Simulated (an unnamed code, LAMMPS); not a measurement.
**What do other settings change for amorphous 71GeO2-29Lu2O3 (mol %) (61 atoms)?**

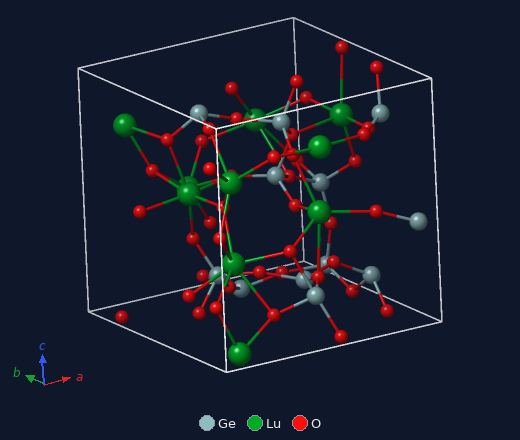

The cell (germanium teal, lutetium green, oxygen red). Bonds to atoms that aren't drawn are left out. Some periodic images of atoms are drawn too.

Density of this cell: 5.85 g/cm³. The cell holds 61 atoms: 12 Ge, 10 Lu and 39 O. Cell: a = 9.728 Å, b = 9.728 Å, c = 9.728 Å, α = 90.0°, β = 90.0°, γ = 90.0°. 61 atoms (12 Ge, 10 Er, 39 O) placed at random at 5.59 g/cm³, melted at 5000 K for 10 ps at fixed volume with the Morse and Coulomb pair potential with partial charges (Pedone, Malavasi, Menziani, Cormack and Segre, J. Phys. Chem. B 110, 11780 (2006)). Quenched from 5000 K to 300 K at 20 K/ps and fixed volume, held 10 ps at zero pressure, then minimised at fixed cell. Then Er was replaced by Lu and the cell scaled by 1.003 (the potential has no terms for the new elements, so the cell is a start for a DFT relaxation).

Geometry: as in the input.

Reference run: Kohn-Sham DFT, PBE, PAW (set soft_2), plane waves (unnamed code), cutoff 420 eV, Γ point, fixed occupations.

* r.m.s. force component: 0.9484 eV/Å
* pressure: 1.199 GPa
* gap (highest filled to lowest empty level): 2.257 eV
* SCF cycles: 11
* time: 10 s on 4 threads of Intel Xeon Platinum 8559C (Emerald Rapids), shared host

Variants, in no order:
A. functional r2SCAN (500 eV)
B. support functions low
C. cutoff 500 eV

Q: Order the variants from the smallest to the largest r.m.s. change of the forces.

C, B, A.

| variant | Δ force, r.m.s. (meV/Å) | share of r.m.s. force (%) |
| --- | --- | --- |
| C. cutoff 500 eV | 1.11 | 0.117 |
| B. support functions low | 4.84 | 0.510 |
| A. functional r2SCAN (500 eV) | 164 | 17.3 |

[Hosts, paths, dates, database ids (printed as entryN), source tags and the programs' standing remarks are cut or masked in the printed files.]
